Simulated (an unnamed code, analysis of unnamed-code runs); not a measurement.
# Zn3SbN3 (Cm), nudged elastic band: V_Zn hop (2.9 Å) (q = −2), part 3 of 4

Aim: the barrier of one jump in Zn3SbN3 (Cm) at charge −2: V_Zn hop (2.9 Å). The model is a cell of 56 host atoms with 1 Zn taken out; Zn is the atom that moves.

unnamed code; plane-wave PAW DFT, PBEsol; nudged elastic band between two relaxed defect structures at fixed charge in a uniform background.

So far: Set-up; Relaxation of the start point, charge −2; Relaxation of the end point, charge −2.

### 4. Nudged elastic band, charge −2

5 movable images are laid between the ends on a pair-potential path, which keeps atoms from colliding in the first guess. Each image feels the true force across the path and a spring force along it. The highest image is set to climb to the top of the path.

This step: plane-wave PAW DFT, PBEsol; nudged elastic band between two relaxed defect structures at fixed charge in a uniform background.

Input file qm2.neb/input.yaml:

```yaml
crystal:
  lattice:
    - [6.75971426, -6.53433939, 0.00612541]
    - [6.75971426, 6.53433939, 0.00612541]
    - [-6.39637934, 0.0, 9.04065438]
  atoms:
    - { symbol: Zn, position: [0.18055738, 0.17738619, 0.43863765] }
    - { symbol: Zn, position: [0.34677907, 0.1104843, 0.23328588] }
    - { symbol: Zn, position: [0.12727342, 0.34038368, 0.2424522] }
    - { symbol: Sb, position: [0.47765335, 0.47301527, 0.50415443] }
    - { symbol: "N", position: [0.02860489, 0.29154531, 0.34850139] }
    - { symbol: "N", position: [0.2974712, 0.02845009, 0.35079225] }
    - { symbol: "N", position: [0.15680676, 0.15159878, 0.09704189] }
    - { symbol: Zn, position: [0.17382438, 0.18080553, 0.94095928] }
    - { symbol: Zn, position: [0.33970692, 0.11757283, 0.73951125] }
    - { symbol: Zn, position: [0.12168014, 0.34387179, 0.73800714] }
    - { symbol: Sb, position: [0.47027884, 0.46844443, 1.0000871] }
    - { symbol: "N", position: [0.02971788, 0.30015682, 0.85031025] }
    - { symbol: "N", position: [0.28710386, 0.02825632, 0.84952614] }
    - { symbol: "N", position: [0.15179458, 0.15210439, 0.5928772] }
    - { symbol: Zn, position: [0.18035304, 0.67853955, 0.44244782] }
    - { symbol: Zn, position: [0.3433429, 0.62245513, 0.24277003] }
    - { symbol: Zn, position: [0.1244495, 0.84500231, 0.24228593] }
    - { symbol: Sb, position: [0.47213005, 0.97048851, 0.5051171] }
    - { symbol: "N", position: [0.02959963, 0.79357832, 0.35033428] }
    - { symbol: "N", position: [0.29490928, 0.52877154, 0.35188654] }
    - { symbol: "N", position: [0.15382411, 0.65439116, 0.09645886] }
    - { symbol: Zn, position: [0.17724577, 0.6789715, 0.94038998] }
    - { symbol: Zn, position: [0.34348437, 0.62884084, 0.74390458] }
    - { symbol: Zn, position: [0.1175815, 0.84130645, 0.74107024] }
    - { symbol: Sb, position: [0.46514556, 0.97077545, 1.0033112] }
    - { symbol: "N", position: [0.0268525, 0.79473007, 0.85304474] }
    - { symbol: "N", position: [0.29346554, 0.52860136, 0.85056171] }
    - { symbol: "N", position: [0.14960389, 0.65201315, 0.59456865] }
    - { symbol: Zn, position: [0.67648103, 0.17649735, 0.4369558] }
    - { symbol: Zn, position: [0.84097065, 0.11869259, 0.23439677] }
    - { symbol: Zn, position: [0.62167961, 0.34205112, 0.24125097] }
    - { symbol: Sb, position: [0.96966898, 0.46703924, 0.49999027] }
    - { symbol: "N", position: [0.52517945, 0.28906256, 0.34590484] }
    - { symbol: "N", position: [0.79313891, 0.0264413, 0.34699674] }
    - { symbol: "N", position: [0.6480386, 0.15198492, 0.0931034] }
    - { symbol: Zn, position: [0.67026162, 0.16179662, 0.92979703] }
    - { symbol: Zn, position: [0.84380392, 0.12630437, 0.74085087] }
    - { symbol: Zn, position: [0.62073426, 0.34362366, 0.74125046] }
    - { symbol: Sb, position: [0.97022026, 0.4730192, 1.0027881] }
    - { symbol: "N", position: [0.52475034, 0.28955792, 0.8475917] }
    - { symbol: "N", position: [0.80760713, 0.04576933, 0.85836278] }
    - { symbol: "N", position: [0.65302322, 0.15408206, 0.59400945] }
    - { symbol: Zn, position: [0.6797871, 0.67673336, 0.43906757] }
    - { symbol: Zn, position: [0.84516207, 0.61836794, 0.23828907] }
    - { symbol: Zn, position: [0.62088048, 0.84018951, 0.23963397] }
    - { symbol: Sb, position: [0.96964897, 0.97029599, 0.4996052] }
    - { symbol: "N", position: [0.52935399, 0.79424661, 0.35146665] }
    - { symbol: "N", position: [0.79615769, 0.52542841, 0.34706755] }
    - { symbol: "N", position: [0.65384887, 0.65008555, 0.09529427] }
    - { symbol: Zn, position: [0.67404459, 0.68543443, 0.93985544] }
    - { symbol: Zn, position: [0.83071452, 0.63701894, 0.74761701] }
    - { symbol: Sb, position: [0.96429241, 0.97621776, 0.99899829] }
    - { symbol: "N", position: [0.52306719, 0.79879831, 0.85886011] }
    - { symbol: "N", position: [0.79150293, 0.53204354, 0.85503894] }
    - { symbol: "N", position: [0.65761736, 0.63933416, 0.58509199] }
total_charge: -2
basis:
  ecutwfc: 420
  xc_grid: 2
hamiltonian:
  xc: pbesol
kpoints:
  mp_grid: { grid: [1, 1, 1], shift: [0.25, 0.25, 0.25] }
scf:
  occupations: { method: fixed }
  max_iter: 100
output:
  forces: true
neb:
  images: 5
  f_tol: 0.04
  climbing: true
  initial_path: idpp
  max_iterations: 45
  order_check: false
  final_atoms:
    - { symbol: Zn, position: [0.17811356, 0.17940283, 0.4384115] }
    - { symbol: Zn, position: [0.34154003, 0.12628109, 0.24235233] }
    - { symbol: Zn, position: [0.11199057, 0.34555072, 0.23368525] }
    - { symbol: Sb, position: [0.47385194, 0.47681399, 0.5041005] }
    - { symbol: "N", position: [0.02917822, 0.29627662, 0.3505816] }
    - { symbol: "N", position: [0.29252382, 0.02769833, 0.34845131] }
    - { symbol: "N", position: [0.15277947, 0.15593299, 0.09698955] }
    - { symbol: Zn, position: [0.18177799, 0.17278278, 0.94077082] }
    - { symbol: Zn, position: [0.34483409, 0.12051162, 0.73770488] }
    - { symbol: Zn, position: [0.11858187, 0.33887386, 0.73959756] }
    - { symbol: Sb, position: [0.46934832, 0.46934376, 1.00008971] }
    - { symbol: "N", position: [0.02923417, 0.28611095, 0.84957724] }
    - { symbol: "N", position: [0.30110239, 0.02866184, 0.85011184] }
    - { symbol: "N", position: [0.15301964, 0.15099984, 0.59287556] }
    - { symbol: Zn, position: [0.17752456, 0.6756509, 0.43714293] }
[... 2 lines left out ...]
    - { symbol: Sb, position: [0.46788356, 0.96868123, 0.49995021] }
[... 6 lines left out ...]
    - { symbol: Sb, position: [0.47388927, 0.96944148, 1.00287933] }
[... 6 lines left out ...]
    - { symbol: Sb, position: [0.97153368, 0.47106774, 0.50509914] }
[... 3 lines left out ...]
    - { symbol: Zn, position: [0.6798988, 0.17642688, 0.94041071] }
    - { symbol: Zn, position: [0.84211109, 0.11660256, 0.74090613] }
    - { symbol: Zn, position: [0.62960962, 0.34236564, 0.74360744] }
    - { symbol: Sb, position: [0.97167281, 0.46420934, 1.00331917] }
[... 1 line left out ...]
    - { symbol: "N", position: [0.7957355, 0.02613819, 0.85308572] }
    - { symbol: "N", position: [0.65284944, 0.14849995, 0.59436004] }
    - { symbol: Zn, position: [0.67783643, 0.67900572, 0.43931831] }
    - { symbol: Zn, position: [0.84107481, 0.62038441, 0.24008728] }
    - { symbol: Zn, position: [0.61917652, 0.84427905, 0.23830699] }
    - { symbol: Sb, position: [0.9712624, 0.96879201, 0.49967979] }
    - { symbol: "N", position: [0.52631879, 0.79515276, 0.34706523] }
    - { symbol: "N", position: [0.79525823, 0.5285716, 0.35173851] }
    - { symbol: "N", position: [0.65106503, 0.65292021, 0.09540666] }
    - { symbol: Zn, position: [0.68637088, 0.67289774, 0.93986442] }
    - { symbol: Zn, position: [0.63789871, 0.83010574, 0.74798971] }
    - { symbol: Sb, position: [0.97731686, 0.96352643, 0.9990864] }
    - { symbol: "N", position: [0.53310249, 0.79067552, 0.8553697] }
    - { symbol: "N", position: [0.79967087, 0.52205636, 0.85866409] }
    - { symbol: "N", position: [0.63949724, 0.65726277, 0.58500373] }
```

Command:

```
$ dft run input.yaml --threads 32 --pin off --max-ram 84787MiB --backend cuda --events-out ev --progress --plain --runs-dir out --max-vram 78GiB
```

Numbers of over 12 decimals in the logs are rounded to 6 here.

The log of the run:

```text
[...]
Warning: neb: disabling space-group detection — the band's intermediate images generally break the endpoint symmetry, so the full k-mesh is solved, and no spatial operation symmetrises the density, except that a semilocal band can use its path's symmetry [...]
[...]
parallel-image band execution: 3 concurrent image workers
NEB image 0
[...]
Crystal: 55 atoms, lattice volume = 799.168 Å³
Basis set: ecut = 420 eV, 15649 PW (Γ), exchange–correlation on 128×128×150 points (8 copies of the dense FFT grid, shifted against one another)
Bands: 314, of which v1, the nominal top of the filled ones, is band 259 counted from 1 (258 counted from 0)
Symmetry: 1 space group operations
k-points: 1
[...]
SCF iter   1: F=—  HF=-135786.019292 eV  |F-HF|=—  |Δ(HF+E_count)|=         —  Δρ=2.59e-2  dr2=3.84e0  ethr=1.77e-3  ⟨swp⟩=5.0  Hψ=1050  notcnv=0  defer=53
[...]
SCF iter   2: F=—  HF=-135784.964621 eV  |F-HF|=—  |Δ(HF+E_count)|=    1.05e0  Δρ=4.53e-3  dr2=1.57e-1  ethr=7.41e-4  ⟨swp⟩=2.0  Hψ=536  notcnv=0  defer=52
[...]
SCF iter  13: F=-135784.792199 eV  HF=-135784.792199 eV  |F-HF|=1.69e-9  |Δ(HF+E_count)|=   1.29e-8  Δρ=8.27e-7  dr2=7.99e-9  ethr=1.93e-11  ⟨swp⟩=2.0  Hψ=1013  notcnv=0
SCF 1 converged in 13 iterations: F = -135784.792199 eV  dr2 = 7.99e-9
[...]
NSCF: frozen V_eff on 1 k-points
NEB image 6
[...]
SCF 2 converged in 13 iterations: F = -135784.792060 eV  dr2 = 8.04e-9
[...]
NEB end point (image 0): max|allowed force component| = 9.345e-3 eV/Å (the criterion of neb.relax_end_points is 1.000e-2)
NEB end point (image 6): max|allowed force component| = 1.925e-2 eV/Å (the criterion of neb.relax_end_points is 1.000e-2)
NEB image 1
[...]
SCF 3 converged in 13 iterations: F = -135784.367865 eV  dr2 = 7.95e-9
NEB image 2
[...]
SCF 4 converged in 13 iterations: F = -135783.662259 eV  dr2 = 9.54e-9
[...]
SCF 7 converged in 13 iterations: F = -135784.367290 eV  dr2 = 7.99e-9
[...]
SCF 10 converged in 10 iterations: F = -135783.840747 eV  dr2 = 6.86e-8
[...]
SCF 13 converged in 9 iterations: F = -135784.618471 eV  dr2 = 6.75e-8
[...]
SCF 16 converged in 10 iterations: F = -135784.177576 eV  dr2 = 1.98e-8
[...]
SCF 19 converged in 9 iterations: F = -135784.229573 eV  dr2 = 7.08e-8
[...]
SCF 22 converged in 8 iterations: F = -135784.645988 eV  dr2 = 5.93e-8
[...]
SCF 25 converged in 8 iterations: F = -135784.087264 eV  dr2 = 8.70e-8
[...]
SCF 28 converged in 8 iterations: F = -135784.652702 eV  dr2 = 8.54e-9
[...]
SCF 31 converged in 8 iterations: F = -135784.246685 eV  dr2 = 1.33e-8
[...]
SCF 34 converged in 8 iterations: F = -135784.240845 eV  dr2 = 3.79e-8
[...]
SCF 37 converged in 8 iterations: F = -135784.653245 eV  dr2 = 9.21e-9
[...]
SCF 40 converged in 9 iterations: F = -135784.127648 eV  dr2 = 3.92e-8
[...]
SCF 43 converged in 6 iterations: F = -135784.644880 eV  dr2 = 9.94e-8
[...]
SCF 46 converged in 8 iterations: F = -135784.230690 eV  dr2 = 1.98e-8
[...]
SCF 49 converged in 7 iterations: F = -135784.228980 eV  dr2 = 7.50e-8
[...]
SCF 52 converged in 6 iterations: F = -135784.646088 eV  dr2 = 4.68e-8
[...]
climbing-image geometry (image 3):
  cell:  # Å, volume = 799.1683 Å³
    - [6.75971426, -6.53433939, 0.00612541]
    - [6.75971426, 6.53433939, 0.00612541]
    - [-6.39637934, 0.0, 9.04065438]
  atoms:
    - { symbol: Zn, position: [0.179418, 0.178472, 0.443953] }
    - { symbol: Zn, position: [0.353341, 0.122732, 0.249043] }
    - { symbol: Zn, position: [0.123573, 0.352365, 0.248928] }
    - { symbol: Sb, position: [0.481771, 0.480938, 0.507662] }
    - { symbol: N, position: [0.031088, 0.295435, 0.354969] }
    - { symbol: N, position: [0.296388, 0.030143, 0.354992] }
    - { symbol: N, position: [0.168320, 0.167330, 0.109966] }
    - { symbol: Zn, position: [0.184828, 0.183842, 0.948319] }
    - { symbol: Zn, position: [0.338162, 0.114267, 0.739208] }
    - { symbol: Zn, position: [0.115237, 0.337255, 0.739219] }
    - { symbol: Sb, position: [0.467221, 0.466345, 0.996677] }
    - { symbol: N, position: [0.028664, 0.292180, 0.854751] }
    - { symbol: N, position: [0.293121, 0.027644, 0.854724] }
    - { symbol: N, position: [0.148559, 0.147632, 0.594645] }
    - { symbol: Zn, position: [0.179332, 0.680739, 0.445123] }
    - { symbol: Zn, position: [0.336982, 0.621284, 0.238599] }
    - { symbol: Zn, position: [0.122488, 0.844257, 0.241135] }
    - { symbol: Sb, position: [0.471270, 0.963546, 0.501896] }
    - { symbol: N, position: [0.027138, 0.791774, 0.348407] }
    - { symbol: N, position: [0.294865, 0.532917, 0.354010] }
    - { symbol: N, position: [0.147556, 0.652035, 0.092986] }
    - { symbol: Zn, position: [0.154138, 0.667222, 0.925944] }
    - { symbol: Zn, position: [0.339578, 0.625636, 0.743061] }
    - { symbol: Zn, position: [0.119647, 0.844392, 0.747243] }
    - { symbol: Sb, position: [0.471267, 0.963809, 1.002399] }
    - { symbol: N, position: [0.024070, 0.808004, 0.860867] }
    - { symbol: N, position: [0.284789, 0.523891, 0.846379] }
    - { symbol: N, position: [0.145861, 0.655471, 0.596980] }
    - { symbol: Zn, position: [0.681666, 0.178423, 0.445175] }
    - { symbol: Zn, position: [0.845191, 0.121569, 0.241159] }
    - { symbol: Zn, position: [0.622223, 0.336057, 0.238644] }
    - { symbol: Sb, position: [0.964562, 0.470338, 0.501908] }
    - { symbol: N, position: [0.533907, 0.294038, 0.354124] }
    - { symbol: N, position: [0.792690, 0.026238, 0.348429] }
    - { symbol: N, position: [0.652963, 0.146651, 0.093028] }
    - { symbol: Zn, position: [0.668171, 0.153359, 0.926053] }
    - { symbol: Zn, position: [0.845376, 0.118765, 0.747259] }
    - { symbol: Zn, position: [0.626553, 0.338558, 0.743085] }
    - { symbol: Sb, position: [0.964792, 0.470290, 1.002424] }
    - { symbol: N, position: [0.524750, 0.283874, 0.846398] }
    - { symbol: N, position: [0.809008, 0.023367, 0.861025] }
    - { symbol: N, position: [0.656395, 0.144874, 0.596992] }
    - { symbol: Zn, position: [0.671356, 0.670409, 0.412543] }
    - { symbol: Zn, position: [0.843100, 0.614760, 0.229974] }
    - { symbol: Zn, position: [0.615663, 0.842203, 0.229947] }
    - { symbol: Sb, position: [0.965775, 0.964855, 0.498044] }
    - { symbol: N, position: [0.520686, 0.794177, 0.338314] }
    - { symbol: N, position: [0.795130, 0.519762, 0.338366] }
    - { symbol: N, position: [0.649471, 0.648545, 0.088902] }
    - { symbol: Zn, position: [0.674139, 0.673146, 0.927943] }
    - { symbol: Zn, position: [0.782339, 0.781821, 0.749746] }
    - { symbol: Sb, position: [0.990319, 0.989342, 1.026363] }
    - { symbol: N, position: [0.524455, 0.791681, 0.851429] }
    - { symbol: N, position: [0.792611, 0.523383, 0.851437] }
    - { symbol: N, position: [0.646159, 0.645675, 0.563042] }
```

Elapsed: 18 s, on 1 × NVIDIA GB200 with 32 threads of Arm Neoverse V2, shared host; peak memory 2 GiB.

In the SCF lines HF is the Harris–Foulkes energy and dr2 the Hartree energy of the density residual, in eV; the loop may stop once dr2 is under the threshold and the program's other checks hold. Hψ counts applications of the Hamiltonian.

Images along the path:

```
image  path (Å)  energy (eV)     Zn51: x, y, z (Å)
    0     0.000       0.0000  5.139, -1.266, 6.768
    1     0.592       0.1490  5.287, -0.947, 6.784
    2     1.183       0.5632  5.563, -0.496, 6.794
    3     1.775       0.6608  5.778, -0.003, 6.788
    4     2.366       0.5611   5.560, 0.488, 6.795
    5     2.957       0.1461   5.286, 0.939, 6.785
    6     3.549       0.0001   5.139, 1.256, 6.771
```

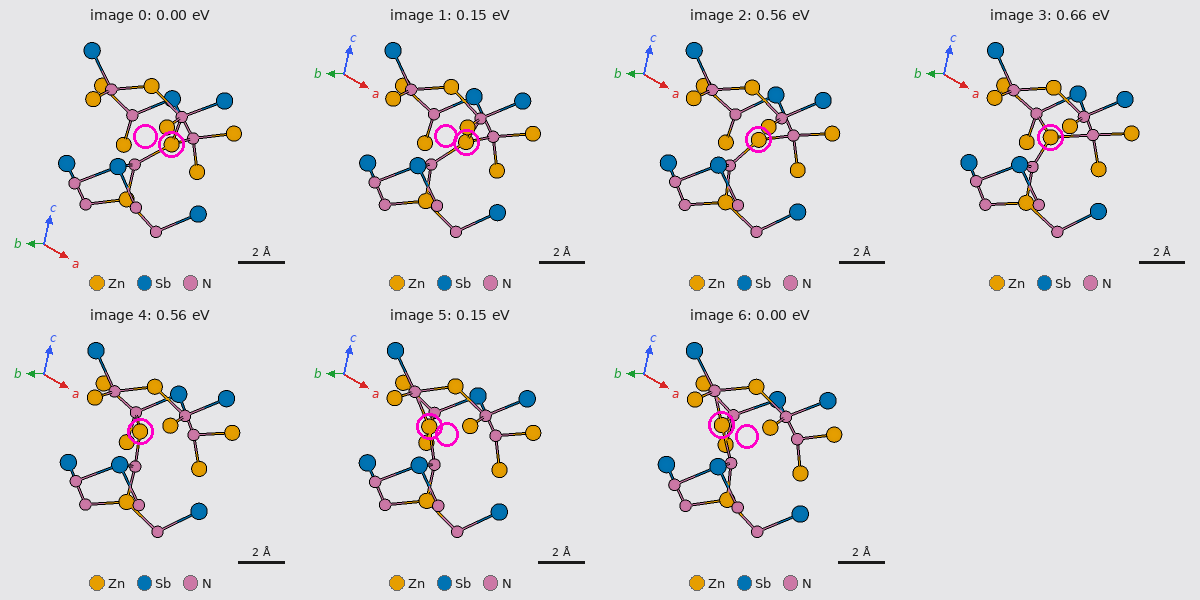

Images along the path; Zn51 is ringed. A ring with no atom in it marks the middle of the ideal hop.

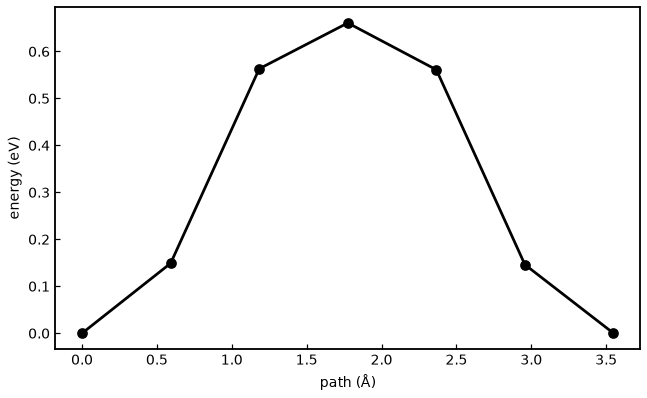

Energy along the path.

Numbers from this step:

```yaml
free_energy: -135784.1314 eV
barrier_forward: 0.6608 eV
barrier_backward: 0.6606 eV
end_less_start: 1.39e-4 eV
hop_length: 2.522 Å
```

Track of the atom that was set to move:

```
image  x (Å)   y (Å)  z (Å)  nearest neighbour  distance (Å)
    0  5.139  -1.266  6.768                  N         1.868
    1  5.287  -0.947  6.784                  N         1.854
    2  5.563  -0.496  6.794                  N         1.814
    3  5.778  -0.003  6.788                  N         1.809
    4   5.56   0.488  6.795                  N         1.814
    5  5.286   0.939  6.785                  N         1.855
    6  5.139   1.256  6.771                  N         1.867
```

The band met its tolerance of 0.04 eV/Å after 10 iterations, with image 3 on top (the start counts as 0). Zn51, which moves farthest between the ends, has 3 N at 1.87 to 1.98 Å nearest at the start and 3 N at 1.81 to 2.05 Å at the top.

(Continued in part 4 of 4.)

[Logs are printed without paths, hosts, clocks, repeated set-up lines and the standing remarks that a program may print on its own settings, such as how far it seeks lower states.]

[Hosts, paths, dates, database ids (printed as entryN), source tags and the programs' standing remarks are cut or masked in the printed files.]
